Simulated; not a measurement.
# Preparing SiO2 (P3_121) as a host crystal, part 2 of 3

Aim: the runs on the perfect crystal SiO2 (P3_121) that a defect calculation needs first.

Plane-wave PAW DFT, r2SCAN; relaxation of the host's cell and atoms (the session's first sound run).

So far: The structure; Host cell relaxation; Primitive cell on a dense mesh.

## 4. Self-consistent run

This step: plane-wave PAW DFT, r2SCAN; single point of the defect-free supercell, a test of its k-points.

System of this step: SiO2 (P3_121). The cell holds 72 atoms: 24 Si and 48 O. Cell: a = 9.842 Å, b = 9.842 Å, c = 10.833 Å, α = 90.0°, β = 90.0°, γ = 120.0°.

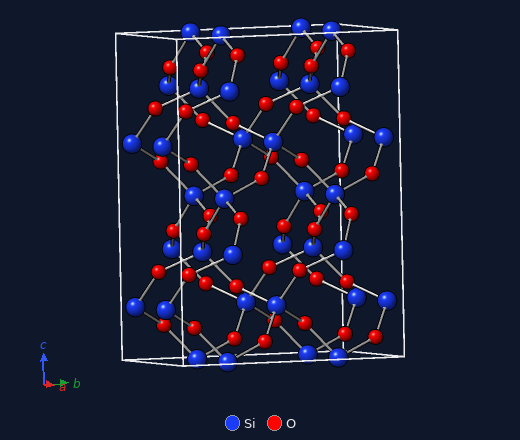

The cell of this step (silicon blue, oxygen red). Some periodic images of atoms are drawn too.

Contents of pristine.sampling/input.yaml:

```yaml
crystal:
  lattice:
    - [9.8419366513, 0.0, 0.0]
    - [-4.9209683257, 8.5233671625, 0.0]
    - [0.0, 0.0, 10.8327795334]
  atoms:
    - { symbol: Si, position: [0.2655037069, 0.2655037069, 0.0] }
    - { symbol: Si, position: [0.0, 0.2344962931, 0.3333333334] }
    - { symbol: Si, position: [0.2344962931, 0.0, 0.1666666666] }
    - { symbol: O, position: [0.134503112, 0.2066161586, 0.3923057074] }
    - { symbol: O, position: [0.2933838414, 0.4278869534, 0.058972374] }
    - { symbol: O, position: [0.0721130466, 0.365496888, 0.2256390407] }
    - { symbol: O, position: [0.2066161586, 0.134503112, 0.1076942926] }
    - { symbol: O, position: [0.365496888, 0.0721130466, 0.2743609593] }
    - { symbol: O, position: [0.4278869534, 0.2933838414, 0.441027626] }
    - { symbol: Si, position: [0.2655037069, 0.2655037069, 0.5] }
    - { symbol: Si, position: [0.0, 0.2344962931, 0.8333333333] }
    - { symbol: Si, position: [0.2344962931, 0.0, 0.6666666666] }
    - { symbol: O, position: [0.134503112, 0.2066161586, 0.8923057074] }
    - { symbol: O, position: [0.2933838414, 0.4278869534, 0.558972374] }
    - { symbol: O, position: [0.0721130466, 0.365496888, 0.7256390407] }
    - { symbol: O, position: [0.2066161586, 0.134503112, 0.6076942926] }
    - { symbol: O, position: [0.365496888, 0.0721130466, 0.7743609593] }
    - { symbol: O, position: [0.4278869534, 0.2933838414, 0.941027626] }
    - { symbol: Si, position: [0.2655037069, 0.7655037069, 0.0] }
    - { symbol: Si, position: [0.0, 0.7344962931, 0.3333333334] }
    - { symbol: Si, position: [0.2344962931, 0.5, 0.1666666666] }
    - { symbol: O, position: [0.134503112, 0.7066161586, 0.3923057074] }
    - { symbol: O, position: [0.2933838414, 0.9278869534, 0.058972374] }
    - { symbol: O, position: [0.0721130466, 0.865496888, 0.2256390407] }
    - { symbol: O, position: [0.2066161586, 0.634503112, 0.1076942926] }
    - { symbol: O, position: [0.365496888, 0.5721130465, 0.2743609593] }
    - { symbol: O, position: [0.4278869534, 0.7933838414, 0.441027626] }
    - { symbol: Si, position: [0.2655037069, 0.7655037069, 0.5] }
    - { symbol: Si, position: [0.0, 0.7344962931, 0.8333333333] }
    - { symbol: Si, position: [0.2344962931, 0.5, 0.6666666666] }
    - { symbol: O, position: [0.134503112, 0.7066161586, 0.8923057074] }
    - { symbol: O, position: [0.2933838414, 0.9278869534, 0.558972374] }
    - { symbol: O, position: [0.0721130466, 0.865496888, 0.7256390407] }
    - { symbol: O, position: [0.2066161586, 0.634503112, 0.6076942926] }
    - { symbol: O, position: [0.365496888, 0.5721130465, 0.7743609593] }
    - { symbol: O, position: [0.4278869534, 0.7933838414, 0.941027626] }
    - { symbol: Si, position: [0.7655037069, 0.2655037069, 0.0] }
    - { symbol: Si, position: [0.5, 0.2344962931, 0.3333333334] }
    - { symbol: Si, position: [0.7344962931, 0.0, 0.1666666666] }
    - { symbol: O, position: [0.634503112, 0.2066161586, 0.3923057074] }
    - { symbol: O, position: [0.7933838414, 0.4278869534, 0.058972374] }
    - { symbol: O, position: [0.5721130465, 0.365496888, 0.2256390407] }
    - { symbol: O, position: [0.7066161586, 0.134503112, 0.1076942926] }
    - { symbol: O, position: [0.865496888, 0.0721130466, 0.2743609593] }
    - { symbol: O, position: [0.9278869534, 0.2933838414, 0.441027626] }
    - { symbol: Si, position: [0.7655037069, 0.2655037069, 0.5] }
    - { symbol: Si, position: [0.5, 0.2344962931, 0.8333333333] }
    - { symbol: Si, position: [0.7344962931, 0.0, 0.6666666666] }
    - { symbol: O, position: [0.634503112, 0.2066161586, 0.8923057074] }
    - { symbol: O, position: [0.7933838414, 0.4278869534, 0.558972374] }
    - { symbol: O, position: [0.5721130465, 0.365496888, 0.7256390407] }
    - { symbol: O, position: [0.7066161586, 0.134503112, 0.6076942926] }
    - { symbol: O, position: [0.865496888, 0.0721130466, 0.7743609593] }
    - { symbol: O, position: [0.9278869534, 0.2933838414, 0.941027626] }
    - { symbol: Si, position: [0.7655037069, 0.7655037069, 0.0] }
    - { symbol: Si, position: [0.5, 0.7344962931, 0.3333333334] }
    - { symbol: Si, position: [0.7344962931, 0.5, 0.1666666666] }
    - { symbol: O, position: [0.634503112, 0.7066161586, 0.3923057074] }
    - { symbol: O, position: [0.7933838414, 0.9278869534, 0.058972374] }
    - { symbol: O, position: [0.5721130465, 0.865496888, 0.2256390407] }
    - { symbol: O, position: [0.7066161586, 0.634503112, 0.1076942926] }
    - { symbol: O, position: [0.865496888, 0.5721130465, 0.2743609593] }
    - { symbol: O, position: [0.9278869534, 0.7933838414, 0.441027626] }
    - { symbol: Si, position: [0.7655037069, 0.7655037069, 0.5] }
    - { symbol: Si, position: [0.5, 0.7344962931, 0.8333333333] }
    - { symbol: Si, position: [0.7344962931, 0.5, 0.6666666666] }
    - { symbol: O, position: [0.634503112, 0.7066161586, 0.8923057074] }
    - { symbol: O, position: [0.7933838414, 0.9278869534, 0.558972374] }
    - { symbol: O, position: [0.5721130465, 0.865496888, 0.7256390407] }
    - { symbol: O, position: [0.7066161586, 0.634503112, 0.6076942926] }
    - { symbol: O, position: [0.865496888, 0.5721130465, 0.7743609593] }
    - { symbol: O, position: [0.9278869534, 0.7933838414, 0.941027626] }
basis:
  ecutwfc: 500
  xc_grid: 2
hamiltonian:
  xc: r2scan
kpoints:
  mp_grid: { grid: [1, 1, 1], shift: [0.25, 0.25, 0.25] }
scf:
  occupations: { method: fermi_dirac, width: 0.01 }
  max_iter: 80
```

Started as:

```
dft run input.yaml --threads 4 --pin off --max-ram 7536MiB --backend cpu --events-out ev --progress --plain --runs-dir out
```

Numbers of over 12 decimals in the logs are rounded to 6 here.

The program printed:

```text
[...]
Crystal: 72 atoms, lattice volume = 908.723 Å³
Basis set: ecut = 500 eV, 23025 PW (Γ), exchange–correlation on 144×144×160 points (8 copies of the dense FFT grid, shifted against one another)
Bands: 264, of which v1, the nominal top of the filled ones, is band 192 counted from 1 (191 counted from 0)
Symmetry: 8 space group operations
k-points: 1
[...]
SCF iter   1: F=—  HF=-42720.325395 eV  |F-HF|=—  |Δ(HF+E_count)|=         —  Δρ=7.12e-3  dr2=4.71e-1  dr2_τ=6.31e0  ethr=1.77e-3  ⟨swp⟩=6.0  Hψ=1179  notcnv=0  defer=35
[...]
SCF iter   8: F=-42722.334962 eV  HF=-42722.334962 eV  |F-HF|=8.75e-9  |Δ(HF+E_count)|=   6.44e-8  Δρ=1.25e-6  dr2=1.00e-8  dr2_τ=1.24e-9  ethr=2.37e-10  ⟨swp⟩=3.0  Hψ=561  notcnv=0
SCF 1 converged in 8 iterations: F = -42722.334962 eV  dr2 = 1.00e-8
[...]
SCF converged after 8 iterations
Free energy (F): -42722.334962 eV
[...]
Internal energy: -42722.334962 eV  (E = F + TS)
E sigma→0 (E₀):  -42722.334962 eV
Fermi energy:    5.732843 eV
[...]
```

The job ended after 15 s (4 threads of Arm Neoverse V2, shared host; peak memory 1.9 GiB; 54 s of CPU time).

Numbers from this step:

```yaml
energy_over_dense_mesh: -1.76e-4 eV/atom
```

## 5. Defect free supercell relaxed from its symmetric sites

This cell, the one that will hold the defects, is built from the relaxed host. Its coarser k-points can move the atoms a little, so it is relaxed from the symmetric sites, as the reference for the test of stability.

This step: plane-wave PAW DFT, r2SCAN; relaxation of the defect-free supercell from its symmetric sites.

pristine.symmetric/input.yaml, as its differences from pristine.sampling/input.yaml of step 4:

```diff
@@ -88 +88,12 @@
   max_iter: 80
+output:
+  forces: true
+relax:
+  f_tol: 0.01
+  max_steps: 60
+  escape_saddle: false
+checkpoint:
+  write: "../pristine.symmetric.run"
+  compress: false
+  write_wavefunctions: false
+  write_every: 100000
```

The program printed:

```text
[...]
Crystal: 72 atoms, lattice volume = 908.723 Å³
Basis set: ecut = 500 eV, 23025 PW (Γ), exchange–correlation on 144×144×160 points (8 copies of the dense FFT grid, shifted against one another)
Bands: 264, of which v1, the nominal top of the filled ones, is band 192 counted from 1 (191 counted from 0)
Symmetry: 8 space group operations
k-points: 1
[...]
SCF iter   1: F=—  HF=-42720.325395 eV  |F-HF|=—  |Δ(HF+E_count)|=         —  Δρ=7.12e-3  dr2=4.71e-1  dr2_τ=6.31e0  ethr=1.77e-3  ⟨swp⟩=6.0  Hψ=1179  notcnv=0  defer=35
[...]
SCF iter   7: F=-42722.334962 eV  HF=-42722.334963 eV  |F-HF|=7.42e-7  |Δ(HF+E_count)|=   6.77e-7  Δρ=1.58e-5  dr2=1.68e-6  dr2_τ=1.34e-7  ethr=6.51e-10  ⟨swp⟩=3.0  Hψ=968  notcnv=0
SCF 1 converged in 7 iterations: F = -42722.334962 eV  dr2 = 1.68e-6
[...]
relax step   1: F+E_penalty+E_count = -42722.33496177 eV  Δ(F+E_penalty+E_count) = +0.000e0 eV  max|allowed force component| = 4.913e-3 eV/Å  Δτ_max = 0.0000 Å  (7 SCF iters, dr2 threshold 2.50e-6 eV, accepted)
[...]
SCF iter   3: F=-42722.334962 eV  HF=-42722.334962 eV  |F-HF|=2.63e-8  |Δ(HF+E_count)|=   7.35e-8  Δρ=2.78e-6  dr2=6.11e-8  dr2_τ=3.61e-9  ethr=2.60e-11  ⟨swp⟩=3.0  Hψ=610  notcnv=0
SCF 2 converged in 3 iterations: F = -42722.334962 eV  dr2 = 6.11e-8
relax step   2: F+E_penalty+E_count = -42722.33496242 eV  Δ(F+E_penalty+E_count) = -6.538e-7 eV  max|allowed force component| = 4.950e-3 eV/Å  Δτ_max = 0.0000 Å  (3 SCF iters, accepted)
[...]
SCF iter   2: F=-42722.334962 eV  HF=-42722.334962 eV  |F-HF|=1.24e-8  |Δ(HF+E_count)|=   1.86e-8  Δρ=1.66e-6  dr2=2.40e-8  dr2_τ=9.90e-10  ethr=1.59e-11  ⟨swp⟩=3.0  Hψ=603  notcnv=0
SCF 3 converged in 2 iterations: F = -42722.334962 eV  dr2 = 2.40e-8
SCF converged after 2 iterations
Free energy (F): -42722.334962 eV
[...]
Internal energy: -42722.334962 eV  (E = F + TS)
E sigma→0 (E₀):  -42722.334962 eV
Fermi energy:    5.732841 eV
[...]
--- Forces (eV/Å), atoms counted from 1 ---
  atom   1  Si     0.00127256     0.00177392     0.00000101
  atom   2  Si     0.00178599     0.00184381     0.00213060
  atom   3  Si     0.00027909     0.00240867    -0.00225487
  atom   4  O     -0.00286244    -0.00094248    -0.00488540
  atom   5  O      0.00266846     0.00110338    -0.00074952
  atom   6  O      0.00025509    -0.00408459    -0.00093725
  atom   7  O      0.00100662    -0.00309308     0.00494645
  atom   8  O     -0.00387679    -0.00138693     0.00073809
  atom   9  O     -0.00053518     0.00236689     0.00101017
  atom  10  Si     0.00127256     0.00177392     0.00000101
  atom  11  Si     0.00178599     0.00184381     0.00213060
  atom  12  Si     0.00027909     0.00240867    -0.00225487
  atom  13  O     -0.00286244    -0.00094248    -0.00488540
  atom  14  O      0.00266846     0.00110338    -0.00074952
  atom  15  O      0.00025509    -0.00408459    -0.00093725
  atom  16  O      0.00100662    -0.00309308     0.00494645
  atom  17  O     -0.00387679    -0.00138693     0.00073809
  atom  18  O     -0.00053518     0.00236689     0.00101017
  atom  19  Si     0.00127256     0.00177392     0.00000101
  atom  20  Si     0.00178599     0.00184381     0.00213060
  atom  21  Si     0.00027909     0.00240867    -0.00225487
  atom  22  O     -0.00286244    -0.00094248    -0.00488540
  atom  23  O      0.00266846     0.00110338    -0.00074952
  atom  24  O      0.00025509    -0.00408459    -0.00093725
  atom  25  O      0.00100662    -0.00309308     0.00494645
  atom  26  O     -0.00387679    -0.00138693     0.00073809
  atom  27  O     -0.00053518     0.00236689     0.00101017
  atom  28  Si     0.00127256     0.00177392     0.00000101
  atom  29  Si     0.00178599     0.00184381     0.00213060
  atom  30  Si     0.00027909     0.00240867    -0.00225487
  atom  31  O     -0.00286244    -0.00094248    -0.00488540
  atom  32  O      0.00266846     0.00110338    -0.00074952
  atom  33  O      0.00025509    -0.00408459    -0.00093725
  atom  34  O      0.00100662    -0.00309308     0.00494645
  atom  35  O     -0.00387679    -0.00138693     0.00073809
  atom  36  O     -0.00053518     0.00236689     0.00101017
  atom  37  Si     0.00127256     0.00177392     0.00000101
  atom  38  Si     0.00178599     0.00184381     0.00213060
  atom  39  Si     0.00027909     0.00240867    -0.00225487
  atom  40  O     -0.00286244    -0.00094248    -0.00488540
[...]
atom  61  O      0.00100662    -0.00309308     0.00494645
  atom  62  O     -0.00387679    -0.00138693     0.00073809
  atom  63  O     -0.00053518     0.00236689     0.00101017
  atom  64  Si     0.00127256     0.00177392     0.00000101
  atom  65  Si     0.00178599     0.00184381     0.00213060
  atom  66  Si     0.00027909     0.00240867    -0.00225487
  atom  67  O     -0.00286244    -0.00094248    -0.00488540
  atom  68  O      0.00266846     0.00110338    -0.00074952
  atom  69  O      0.00025509    -0.00408459    -0.00093725
  atom  70  O      0.00100662    -0.00309308     0.00494645
  atom  71  O     -0.00387679    -0.00138693     0.00073809
  atom  72  O     -0.00053518     0.00236689     0.00101017
  max |Σ_I F_I| component: 8.32e-5 eV/Å
--- Relaxed structure (2 steps of the walk, 2 accepted, 0 SCFs on fresh bases) ---
  F+E_penalty+E_count = -42722.33496242 eV   max|allowed force component| = 4.950e-3 eV/Å
  atoms:
    - { symbol: Si, position: [0.265504, 0.265504, 2.6663342328804673e-18] }
    - { symbol: Si, position: [0.0, 0.234496, 0.333333] }
    - { symbol: Si, position: [0.234496, 1.1564823179573746e-18, 0.166667] }
    - { symbol: O, position: [0.134503112, 0.206616, 0.392306] }
    - { symbol: O, position: [0.293384, 0.427887, 0.058972] }
    - { symbol: O, position: [0.072113, 0.365496888, 0.2256390407] }
    - { symbol: O, position: [0.206616, 0.134503112, 0.107694] }
    - { symbol: O, position: [0.365496888, 0.072113, 0.274361] }
    - { symbol: O, position: [0.427887, 0.293384, 0.441028] }
    - { symbol: Si, position: [0.265504, 0.265504, 0.5] }
    - { symbol: Si, position: [0.0, 0.234496, 0.833333] }
    - { symbol: Si, position: [0.234496, 1.1564823179573746e-18, 0.666667] }
    - { symbol: O, position: [0.134503112, 0.206616, 0.892306] }
    - { symbol: O, position: [0.293384, 0.427887, 0.558972] }
    - { symbol: O, position: [0.072113, 0.365496888, 0.7256390407] }
    - { symbol: O, position: [0.206616, 0.134503112, 0.607694] }
    - { symbol: O, position: [0.365496888, 0.072113, 0.7743609593] }
    - { symbol: O, position: [0.427887, 0.293384, 0.941028] }
    - { symbol: Si, position: [0.2655037069, 0.7655037069, 2.6663342328804673e-18] }
    - { symbol: Si, position: [5.551115123125783e-17, 0.7344962931, 0.333333] }
    - { symbol: Si, position: [0.234496, 0.5, 0.166667] }
    - { symbol: O, position: [0.134503, 0.706616, 0.392306] }
    - { symbol: O, position: [0.293384, 0.927887, 0.058972] }
    - { symbol: O, position: [0.072113, 0.865497, 0.2256390407] }
    - { symbol: O, position: [0.206616, 0.634503112, 0.107694] }
    - { symbol: O, position: [0.365497, 0.572113, 0.274361] }
    - { symbol: O, position: [0.427887, 0.793384, 0.441028] }
    - { symbol: Si, position: [0.2655037069, 0.7655037069, 0.5] }
    - { symbol: Si, position: [5.551115123125783e-17, 0.7344962931, 0.833333] }
    - { symbol: Si, position: [0.234496, 0.5, 0.666667] }
    - { symbol: O, position: [0.134503, 0.706616, 0.892306] }
    - { symbol: O, position: [0.293384, 0.927887, 0.558972] }
    - { symbol: O, position: [0.072113, 0.865497, 0.7256390407] }
    - { symbol: O, position: [0.206616, 0.634503112, 0.607694] }
    - { symbol: O, position: [0.365497, 0.572113, 0.7743609593] }
    - { symbol: O, position: [0.427887, 0.793384, 0.941028] }
    - { symbol: Si, position: [0.765504, 0.265504, 2.6663342328804673e-18] }
    - { symbol: Si, position: [0.500000, 0.234496, 0.333333] }
    - { symbol: Si, position: [0.7344962931, 1.1564823178564004e-18, 0.166667] }
    - { symbol: O, position: [0.634503112, 0.206616, 0.392306] }
    - { symbol: O, position: [0.793384, 0.427887, 0.058972] }
    - { symbol: O, position: [0.572113, 0.365496888, 0.2256390407] }
    - { symbol: O, position: [0.706616, 0.134503112, 0.107694] }
    - { symbol: O, position: [0.865496888, 0.072113, 0.274361] }
    - { symbol: O, position: [0.927887, 0.293384, 0.441028] }
    - { symbol: Si, position: [0.765504, 0.265504, 0.5] }
    - { symbol: Si, position: [0.500000, 0.234496, 0.833333] }
    - { symbol: Si, position: [0.7344962931, 1.1564823178564004e-18, 0.666667] }
    - { symbol: O, position: [0.634503112, 0.206616, 0.892306] }
    - { symbol: O, position: [0.793384, 0.427887, 0.558972] }
    - { symbol: O, position: [0.572113, 0.365496888, 0.7256390407] }
    - { symbol: O, position: [0.706616, 0.134503112, 0.607694] }
    - { symbol: O, position: [0.865496888, 0.072113, 0.7743609593] }
    - { symbol: O, position: [0.927887, 0.293384, 0.941028] }
    - { symbol: Si, position: [0.765504, 0.7655037069, 2.6663342328804673e-18] }
    - { symbol: Si, position: [0.5, 0.7344962931, 0.333333] }
    - { symbol: Si, position: [0.7344962931, 0.5, 0.166667] }
    - { symbol: O, position: [0.634503112, 0.706616, 0.392306] }
    - { symbol: O, position: [0.793384, 0.927887, 0.058972] }
    - { symbol: O, position: [0.572113, 0.865497, 0.2256390407] }
    - { symbol: O, position: [0.706616, 0.634503112, 0.107694] }
    - { symbol: O, position: [0.865496888, 0.572113, 0.274361] }
    - { symbol: O, position: [0.927887, 0.793384, 0.441028] }
    - { symbol: Si, position: [0.765504, 0.7655037069, 0.5] }
    - { symbol: Si, position: [0.5, 0.7344962931, 0.833333] }
    - { symbol: Si, position: [0.7344962931, 0.5, 0.666667] }
    - { symbol: O, position: [0.634503112, 0.706616, 0.892306] }
    - { symbol: O, position: [0.793384, 0.927887, 0.558972] }
    - { symbol: O, position: [0.572113, 0.865497, 0.7256390407] }
    - { symbol: O, position: [0.706616, 0.634503112, 0.607694] }
    - { symbol: O, position: [0.865496888, 0.572113, 0.7743609593] }
    - { symbol: O, position: [0.927887, 0.793384, 0.941028] }
```

The job ended after 27 s (4 threads; peak memory 1.9 GiB).

Hardly anything moved in the relaxation; the energy changed by under 0.2 meV an atom.

(Part 2 of 3 ends here.)

[Logs are printed without paths, hosts, clocks, repeated set-up lines and the standing remarks that a program may print on its own settings, such as how far it seeks lower states.]

[Hosts, paths, dates, database ids (printed as entryN), source tags and the programs' standing remarks are cut or masked in the printed files.]

[Runs of the host that timed out are not shown.]

[For some hosts the program warned that the k-mesh of the response run may be too coarse for force constants and the static dielectric constant; such warnings are not always shown.]
